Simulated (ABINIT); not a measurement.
# Beyond one shot: AlP (F-43m)

Aim: iterate the self-energy on AlP (F-43m) and follow the gap from cycle to cycle.

Method: PBE and many-body steps on it, plane waves, in ABINIT 10.8.3.

The database entry behind the starting cell differs from later determinations by our own check (0.1 to 0.3 % short, probably kX units), so it need not match the best structure at ambient conditions.

## (1) The structure

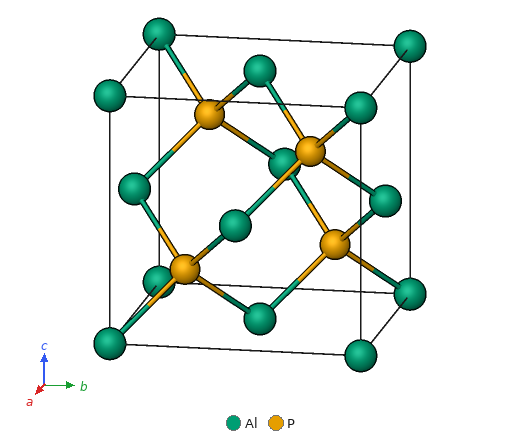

The cell as given, slightly off an axis (aluminium teal, phosphorus orange). This picture shows the conventional cell, with its axes. Bonds to atoms that aren't drawn are left out. Some periodic images of atoms are drawn too.

The cell and positions come from the Crystallography Open Database and are kept as given unless a step says otherwise.

## (2) Empty states on the mesh, 4×4×4 mesh, 118 bands

This step: ABINIT 10.8.3; DFT, PBE, plane waves, norm-conserving pseudopotentials.

The sums over transitions need many empty states on a uniform mesh; this step solves for them.

run.abi reads:

```
acell 3*1.0 Angstrom
rprim 
  -0.000000000000 2.725500000000 2.725500000000
  2.725500000000 -0.000000000000 2.725500000000
  2.725500000000 2.725500000000 -0.000000000000
ntypat 2
znucl 13 15
natom 2
typat 1 2
xred 
  0.000000000000 0.000000000000 0.000000000000
  0.250000000000 0.250000000000 0.250000000000
pp_dirpath "pseudos"
pseudos "Al.upf, P.upf"
ecut 18
ngkpt 4 4 4
nshiftk 1
shiftk 0 0 0
kptopt 1
chksymbreak 0
irdden 1
istwfk *1
nband 118
prtvol 0
optdriver 6
gwr_task "HDIAGO"
paral_kgb 0
occopt 1
indata_prefix "in"
outdata_prefix "out"
tmpdata_prefix "tmp"
```

On the command line:

```sh
OMP_NUM_THREADS=1 mpirun -n 4 abinit run.abi > log
```

Log:

```text
.Version 10.8.3 of ABINIT. v10.8.2 released Aug 2026.

 Symmetries : space group F-4 3 m (#216); Bravais cF (face-center cubic)
[... echo of the input left out ...]
== DATASET  1 ==================================================================
-   mpi_nproc: 4, omp_nthreads: 1 (-1 if OMP is not activated)

--- !DatasetInfo
iteration_state: {dtset: 1, }
dimensions: {natom: 2, nkpt: 8, mband: 118, nsppol: 1, nspinor: 1, nspden: 1, mpw: 1008, }
cutoff_energies: {ecut:  18.0, pawecutdg:  -1.0, }
[...]
Indirect band gap semiconductor
 Fundamental gap:     1.564 (eV)
   VBM:     3.875 (eV) at k: [ 0.0000E+00,  0.0000E+00,  0.0000E+00]
   CBM:     5.439 (eV) at k: [ 5.0000E-01,  5.0000E-01,  0.0000E+00]
 Direct gap:         3.325 (eV) at k: [ 0.0000E+00,  0.0000E+00,  0.0000E+00]

== END DATASET(S) ==============================================================
================================================================================

 -outvars: echo values of variables after computation  --------
           etotal      0.0000000000E+00
            nband         118
             nkpt           8
          spgroup         216
 [... the other variables as echoed above ...]

 Calculation completed.
```

Wall time 3.7 s (4 MPI ranks of Arm Neoverse V2, shared host); peak memory 0.39 GiB; 15 s of CPU time.

This step gave:

```
gap                                                           : 1.564 eV
k of the valence top                                          : 0, 0, 0
k of the conduction bottom                                    : 0.5, 0.5, 0
least direct gap                                              : 3.325 eV
k points computed                                             : 8
lowest point of the top converged band, above the valence top : 94.5968 eV
```

On this mesh the gap is 1.564 eV.

The density comes from a self-consistent run that is not shown.

## (3) Screening, 4×4×4 mesh, 110 bands, screening to 130.6 eV

The RPA dielectric matrix is built and inverted for each q.

This step: RPA screening on PBE, plane waves, norm-conserving pseudopotentials.

run.abi: that of step 2 with these lines changed.

```diff
@@ -20,10 +20,11 @@
 chksymbreak 0
-irdden 1
 istwfk *1
-nband 118
-prtvol 0
-optdriver 6
-gwr_task "HDIAGO"
-paral_kgb 0
 occopt 1
+irdwfk 1
+optdriver 3
+nband 110
+ecuteps 4.8
+inclvkb 2
+awtr 1
+symchi 1
 indata_prefix "in"
```

Log:

```text
.Version 10.8.3 of ABINIT. v10.8.2 released Aug 2026.

 Symmetries : space group F-4 3 m (#216); Bravais cF (face-center cubic)
[... echo of the input left out ...]
== DATASET  1 ==================================================================
-   mpi_nproc: 4, omp_nthreads: 1 (-1 if OMP is not activated)

--- !DatasetInfo
iteration_state: {dtset: 1, }
dimensions: {natom: 2, nkpt: 8, mband: 110, nsppol: 1, nspinor: 1, nspden: 1, mpw: 1008, }
cutoff_energies: {ecut:  18.0, pawecutdg:  -1.0, }
electrons: {nelect:   8.00000000E+00, charge:   0.00000000E+00, occopt:   1.00000000E+00, tsmear:   1.00000000E-02, }

 SCREENING: Calculation of the susceptibility and dielectric matrices

 Based on a program developped by R.W. Godby, V. Olevano, G. Onida, and L. Reining.
 Incorporated in ABINIT by V. Olevano, G.-M. Rignanese, and M. Torrent.
.Using double precision arithmetic ; gwpc =  8

[... cell and pseudopotentials left out ...]
--------------------------------------------------------------------------------

 ==== K-mesh for the wavefunctions ====
 Number of points in the irreducible wedge :     8
[... list of points left out ...]
 Together with 24 symmetry operations and time-reversal symmetry
 yields    64 points in the full Brillouin Zone.

 ==== Q-mesh for the screening function ====
 Number of points in the irreducible wedge :     8
[... list of points left out ...]
 Together with 24 symmetry operations and time-reversal symmetry
 yields    64 points in the full Brillouin Zone.

 setmesh: FFT mesh size selected  =    24x   24x   24
          total number of points  =        13824

 vcoul_init : cutoff-mode = AUXILIARY_FUNCTION
 q-points for optical limit:   1
     1)      0.000010    0.000020    0.000030

- screening: taking advantage of time-reversal symmetry
- Maximum band index for partially occupied states nbvw = 4
- Remaining bands to be divided among processors   nbcw = 106
- Number of bands treated by each node ~26

 Number of electrons calculated from density =    8.0000; Expected =    8.0000
 average of density, n =  0.029277
 r_s =    2.0128
 omega_plasma =   16.5051 [eV]

 calculating chi0 at frequencies [eV] :
  1    0.000000E+00    0.000000E+00
  2    0.000000E+00    1.650509E+01

--------------------------------------------------------------------------------
  q-point number  1        q = ( 0.000000, 0.000000, 0.000000) [r.l.u.]
--------------------------------------------------------------------------------
[... chi0 elements left out ...]
 For q-point:  0.000010 0.000020 0.000030
  dielectric constant =  10.7007
  dielectric constant without local fields =  12.1868

  Average fulfillment of the sum rule on Im[epsilon] for q-point    1 :     89.56  [%]
[... wings left out ...]
  q-point number  2        q = ( 0.250000, 0.000000, 0.000000) [r.l.u.]
--------------------------------------------------------------------------------
[... chi0 elements left out ...]
  Average fulfillment of the sum rule on Im[epsilon] for q-point    2 :     91.95  [%]

 [... 6 further q-points ...]
```

It took 6 s on 4 MPI ranks; peak memory 0.48 GiB; 23 s of CPU time.

This step gave:

- ε∞ with local fields, on this mesh, along the program's q direction: 10.70
- the same without local fields: 12.19
- plasma frequency: 16.51 eV
- plane waves in the screening matrix: 137

Local fields lower ε∞ by 12 %. On a Γ-centred mesh this coarse the value itself is usually too large, while a short band sum pulls it down.

## (4) G0W0

The self-energy is evaluated for the states that the input lists, and the levels follow from it, in one-shot runs by the linearised quasiparticle equation.

This step: G0W0 on PBE, plane waves, norm-conserving pseudopotentials.

run.abi: that of step 3 with these lines changed.

```diff
@@ -23,8 +23,17 @@
 irdwfk 1
-optdriver 3
+optdriver 4
 nband 110
+gwcalctyp 0
+ecutsigx 18
+symsigma 1
+nkptgw 2
+kptgw 
+  0.0000000000 0.0000000000 0.0000000000
+  0.5000000000 0.5000000000 0.0000000000
+bdgw 
+  2 8
+  3 6
 ecuteps 4.8
-inclvkb 2
-awtr 1
-symchi 1
+irdscr 1
+ppmodel 1
 indata_prefix "in"
```

Log:

```text
.Version 10.8.3 of ABINIT. v10.8.2 released Aug 2026.

 Symmetries : space group F-4 3 m (#216); Bravais cF (face-center cubic)
[... echo of the input left out ...]
== DATASET  1 ==================================================================
-   mpi_nproc: 4, omp_nthreads: 1 (-1 if OMP is not activated)

--- !DatasetInfo
iteration_state: {dtset: 1, }
dimensions: {natom: 2, nkpt: 8, mband: 110, nsppol: 1, nspinor: 1, nspden: 1, mpw: 1008, }
cutoff_energies: {ecut:  18.0, pawecutdg:  -1.0, }
electrons: {nelect:   8.00000000E+00, charge:   0.00000000E+00, occopt:   1.00000000E+00, tsmear:   1.00000000E-02, }

 SIGMA: Calculation of the GW corrections

 Based on a program developped by R.W. Godby, V. Olevano, G. Onida, and L. Reining.
 Incorporated in ABINIT by V. Olevano, G.-M. Rignanese, and M. Torrent.
.Using double precision arithmetic ; gwpc =  8

[... cell and pseudopotentials left out ...]
--------------------------------------------------------------------------------

 ==== K-mesh for the wavefunctions ====
 Number of points in the irreducible wedge :     8
[... list of points left out ...]
 Together with 24 symmetry operations and time-reversal symmetry
 yields    64 points in the full Brillouin Zone.

 ==== Q-mesh for screening function ====
 Number of points in the irreducible wedge :     8
[... list of points left out ...]
 Together with 24 symmetry operations and time-reversal symmetry
 yields    64 points in the full Brillouin Zone.

 vcoul_init : cutoff-mode = AUXILIARY_FUNCTION
 q-points for optical limit:   1
     1)      0.000010    0.000020    0.000030
 setmesh: FFT mesh size selected  =    27x   27x   27
          total number of points  =        19683

 Number of electrons calculated from density =    8.0000; Expected =    8.0000
 average of density, n =  0.029277
 r_s =    2.0128
 omega_plasma =   16.5051 [eV]

 === KS Band Gaps ===
  >>>> For spin  1
   Minimum direct gap =   3.3252 [eV], located at k-point      :   0.0000  0.0000  0.0000
   Fundamental gap    =   1.5639 [eV], Top of valence bands at :   0.0000  0.0000  0.0000
                                       Bottom of conduction at :   0.5000  0.5000  0.0000
 SIGMA fundamental parameters:
 PLASMON POLE MODEL  1
 number of plane-waves for SigmaX                  965
 number of plane-waves for SigmaC and W            137
 number of plane-waves for wavefunctions           965
 number of bands                                   110
 number of independent spin polarizations            1
 number of spinorial components                      1
 number of k-points in IBZ                           8
 number of q-points in IBZ                           8
 number of symmetry operations                      24
 number of k-points in BZ                           64
 number of q-points in BZ                           64
 number of frequencies for dSigma/dE                 9
 frequency step for dSigma/dE [eV]                0.25
 number of omega for Sigma on real axis              0
 max omega for Sigma on real axis  [eV]           0.00
 zcut for avoiding poles [eV]                     0.10

 EPSILON^-1 parameters (SCR file):
 dimension of the eps^-1 matrix on file            137
 dimension of the eps^-1 matrix used               137
 number of plane-waves for wavefunctions           965
 number of bands                                   110
 number of q-points in IBZ                           8
 number of frequencies                               2
 number of real frequencies                          1
 number of imag frequencies                          1

 matrix elements of self-energy operator (all in [eV])

 Perturbative Calculation

--- !SelfEnergy_ee
iteration_state: {dtset: 1, }
kpoint     : [   0.000,    0.000,    0.000, ]
spin       : 1
KS_gap     :    3.325
QP_gap     :    4.222
Delta_QP_KS:    0.897
data: !SigmaeeData |
     Band     E0 <VxcDFT>   SigX SigC(E0)      Z dSigC/dE  Sig(E)    E-E0       E
        2   3.875 -11.917 -14.194   1.398   0.766  -0.305 -12.590  -0.674   3.201
        3   3.875 -11.917 -14.194   1.398   0.766  -0.305 -12.590  -0.674   3.201
        4   3.875 -11.917 -14.194   1.398   0.766  -0.305 -12.590  -0.674   3.201
        5   7.200 -10.063  -5.461  -4.315   0.780  -0.282  -9.840   0.223   7.423
        6   8.440  -9.549  -4.917  -4.302   0.777  -0.286  -9.292   0.256   8.696
        7   8.440  -9.549  -4.917  -4.302   0.777  -0.286  -9.292   0.256   8.696
        8   8.440  -9.549  -4.917  -4.302   0.777  -0.286  -9.292   0.256   8.696

--- !SelfEnergy_ee
iteration_state: {dtset: 1, }
kpoint     : [   0.500,    0.500,    0.000, ]
spin       : 1
KS_gap     :    3.679
QP_gap     :    4.542
Delta_QP_KS:    0.863
data: !SigmaeeData |
     Band     E0 <VxcDFT>   SigX SigC(E0)      Z dSigC/dE  Sig(E)    E-E0       E
        3   1.760 -10.976 -14.079   2.055   0.756  -0.322 -11.769  -0.793   0.967
        4   1.760 -10.976 -14.079   2.055   0.756  -0.322 -11.769  -0.793   0.967
        5   5.439  -8.285  -4.492  -3.705   0.795  -0.258  -8.215   0.070   5.509
        6   6.343  -9.002  -4.950  -3.795   0.791  -0.265  -8.799   0.203   6.547

== END DATASET(S) ==============================================================
================================================================================

 -outvars: echo values of variables after computation  --------
           etotal      0.0000000000E+00
            nband         110
             nkpt           8
          spgroup         216
 [... the other variables as echoed above ...]

 Calculation completed.
```

Run time: 4.3 s. Hardware: 4 MPI ranks; peak memory 0.49 GiB.

Numbers from this step:

```yaml
g0w0_gap_on_the_points_computed: 2.308 eV
starting_gap_on_the_mesh: 1.564 eV
k_of_the_valence_top: 0, 0, 0
k_of_the_conduction_bottom: 0.5, 0.5, 0
z_at_the_valence_top: 0.766
z_at_the_conduction_bottom: 0.795
least_direct_g0w0_gap_on_the_computed_points: 4.222 eV
```

The gap on the mesh goes from 1.56 eV to 2.31 eV, a correction of +0.74 eV.

## (5) evGW0, cycle 1

This step: evGW0 on PBE, plane waves, norm-conserving pseudopotentials.

run.abi: that of step 4 with these lines changed.

```diff
@@ -25,12 +25,24 @@
 nband 110
-gwcalctyp 0
+gwcalctyp 10
 ecutsigx 18
 symsigma 1
-nkptgw 2
+nkptgw 8
 kptgw 
   0.0000000000 0.0000000000 0.0000000000
+  0.2500000000 0.0000000000 0.0000000000
+  0.5000000000 0.0000000000 0.0000000000
+  0.2500000000 0.2500000000 0.0000000000
+  0.5000000000 0.2500000000 0.0000000000
+  -0.2500000000 0.2500000000 0.0000000000
   0.5000000000 0.5000000000 0.0000000000
+  -0.2500000000 0.5000000000 0.2500000000
 bdgw 
-  2 8
-  3 6
+  1 8
+  1 8
+  1 8
+  1 8
+  1 8
+  1 8
+  1 8
+  1 8
 ecuteps 4.8
```

Log:

```text
.Version 10.8.3 of ABINIT. v10.8.2 released Aug 2026.

 Symmetries : space group F-4 3 m (#216); Bravais cF (face-center cubic)
[... echo of the input left out ...]
== DATASET  1 ==================================================================
-   mpi_nproc: 4, omp_nthreads: 1 (-1 if OMP is not activated)

--- !DatasetInfo
iteration_state: {dtset: 1, }
dimensions: {natom: 2, nkpt: 8, mband: 110, nsppol: 1, nspinor: 1, nspden: 1, mpw: 1008, }
cutoff_energies: {ecut:  18.0, pawecutdg:  -1.0, }
electrons: {nelect:   8.00000000E+00, charge:   0.00000000E+00, occopt:   1.00000000E+00, tsmear:   1.00000000E-02, }

 SIGMA: Calculation of the GW corrections

 Based on a program developped by R.W. Godby, V. Olevano, G. Onida, and L. Reining.
 Incorporated in ABINIT by V. Olevano, G.-M. Rignanese, and M. Torrent.
.Using double precision arithmetic ; gwpc =  8

[... cell and pseudopotentials left out ...]
--------------------------------------------------------------------------------

 ==== K-mesh for the wavefunctions ====
 Number of points in the irreducible wedge :     8
[... list of points left out ...]
 Together with 24 symmetry operations and time-reversal symmetry
 yields    64 points in the full Brillouin Zone.

 ==== Q-mesh for screening function ====
 Number of points in the irreducible wedge :     8
[... list of points left out ...]
 Together with 24 symmetry operations and time-reversal symmetry
 yields    64 points in the full Brillouin Zone.

 vcoul_init : cutoff-mode = AUXILIARY_FUNCTION
 q-points for optical limit:   1
     1)      0.000010    0.000020    0.000030
 setmesh: FFT mesh size selected  =    27x   27x   27
          total number of points  =        19683

 Number of electrons calculated from density =    8.0000; Expected =    8.0000
[...]
QP_gap     :    4.542
Delta_QP_KS:    0.863
data: !SigmaeeData |
     Band     E_DFT   <VxcDFT>   E(N-1)  <Hhartree>   SigX  SigC[E(N-1)]    Z     dSigC/dE  Sig[E(N)]  DeltaE  E(N)_pert E(N)_diago
[...]
--- !SelfEnergy_ee
iteration_state: {dtset: 1, }
kpoint     : [  -0.250,    0.500,    0.250, ]
spin       : 1
KS_gap     :    7.154
QP_gap     :    8.054
Delta_QP_KS:    0.900
data: !SigmaeeData |
     Band     E_DFT   <VxcDFT>   E(N-1)  <Hhartree>   SigX  SigC[E(N-1)]    Z     dSigC/dE  Sig[E(N)]  DeltaE  E(N)_pert E(N)_diago
[...]
7    10.025    -9.336    10.025    19.361    -4.569    -4.481     0.779    -0.284    -9.113     0.223    10.248    10.311
        8    10.262    -9.169    10.262    19.432    -3.944    -4.968     0.765    -0.307    -8.972     0.197    10.460    10.520

 New Fermi energy :        1.566064E-01 Ha ,    4.261479E+00 eV
 New Exchange energy :    -2.228587E+00 Ha ,   -6.064294E+01 eV

 === QP Band Gaps ===
  >>>> For spin  1
   Minimum direct gap =   4.4904 [eV], located at k-point      :   0.0000  0.0000  0.0000
   Fundamental gap    =   2.5309 [eV], Top of valence bands at :   0.0000  0.0000  0.0000
                                       Bottom of conduction at :   0.5000  0.5000  0.0000

 writing QP data on file : out_QPS

 Convergence of QP corrections
 >>>>> For spin  1 <<<<<
.  kptgw no:  1; Maximum DeltaE = (  -0.674  -0.000) for band index:  3
.  kptgw no:  2; Maximum DeltaE = (  -0.752   0.000) for band index:  2
.  kptgw no:  3; Maximum DeltaE = (  -0.870   0.000) for band index:  2
[...]
.  kptgw no:  7; Maximum DeltaE = (  -0.820   0.017) for band index:  2
.  kptgw no:  8; Maximum DeltaE = (  -0.808  -0.000) for band index:  3

== END DATASET(S) ==============================================================
================================================================================

 -outvars: echo values of variables after computation  --------
           etotal      0.0000000000E+00
            nband         110
             nkpt           8
          spgroup         216
 [... the other variables as echoed above ...]

 Calculation completed.
```

Run time: 31 s. Hardware: 4 MPI ranks; peak memory 0.55 GiB; 2 min of CPU time.

Numbers from this step:

```yaml
quasiparticle_gap_on_the_mesh: 2.531 eV
gap_of_the_density_functional_on_the_mesh: 1.564 eV
k_of_the_valence_top: 0, 0, 0
k_of_the_conduction_bottom: 0.5, 0.5, 0
z_at_the_valence_top: 0.766
z_at_the_conduction_bottom: 0.795
least_direct_quasiparticle_gap_on_the_computed_points: 4.49 eV
```

Against G0W0 in ABINIT (4×4×4 mesh, 110 bands, screening to 130.6 eV, Godby-Needs plasmon pole), the gap moves by +0.223 eV. This first cycle still uses the starting levels; it takes the full correction, at all points of the mesh, and its linearised value is 2.308 eV.

## (6) evGW0, cycle 2

The corrected levels of the last cycle go back in.

run.abi: that of step 5 with these lines changed.

```diff
@@ -50,2 +50,3 @@
 ppmodel 1
+irdqps 1
 indata_prefix "in"
```

Log:

```text
.Version 10.8.3 of ABINIT. v10.8.2 released Aug 2026.

 Symmetries : space group F-4 3 m (#216); Bravais cF (face-center cubic)
[... echo of the input left out ...]
== DATASET  1 ==================================================================
-   mpi_nproc: 4, omp_nthreads: 1 (-1 if OMP is not activated)

--- !DatasetInfo
iteration_state: {dtset: 1, }
dimensions: {natom: 2, nkpt: 8, mband: 110, nsppol: 1, nspinor: 1, nspden: 1, mpw: 1008, }
cutoff_energies: {ecut:  18.0, pawecutdg:  -1.0, }
[...]
.  kptgw no:  3; Maximum DeltaE = (  -0.204   0.000) for band index:  1
[...]
.  kptgw no:  7; Maximum DeltaE = (  -0.104  -0.026) for band index:  1
.  kptgw no:  8; Maximum DeltaE = (  -0.086   0.009) for band index:  1

== END DATASET(S) ==============================================================
================================================================================

 -outvars: echo values of variables after computation  --------
           etotal      0.0000000000E+00
            nband         110
             nkpt           8
          spgroup         216
 [... the other variables as echoed above ...]

 Calculation completed.
```

Elapsed: 31 s, on 4 MPI ranks; peak memory 0.55 GiB; 2 min of CPU time.

Numbers from this step:

```
quasiparticle gap on the mesh                         : 2.424 eV
gap of the density functional on the mesh             : 1.564 eV
k of the valence top                                  : 0, 0, 0
k of the conduction bottom                            : 0.5, 0.5, 0
least direct quasiparticle gap on the computed points : 4.353 eV
```

Against the cycle before, the gap moves by −0.107 eV.

(Part 1 of 3 ends here.)

[Paths, hosts, dates, memory and timing lines, banners, echoed tables and standing remarks are left out of the program output.]

[Logs are printed without paths, hosts, clocks, repeated set-up lines and the standing remarks that a program may print on its own settings, such as how far it seeks lower states.]

[Runs of the session that timed out or met a known fault of the program may be left out.]

[Hosts, paths, dates, database ids (printed as entryN), source tags and the programs' standing remarks are cut or masked in the printed files.]

[G0W0 gaps are taken among the corrected bands and points alone; a level outside them can change the order at an edge.]

[Where the unnamed code stands beside ABINIT at settings called matched, ABINIT's density can come from a denser mesh and the files from another edition; pairs whose starting gaps differed by over 0.03 eV were left out, so agreement reads better than it is.]
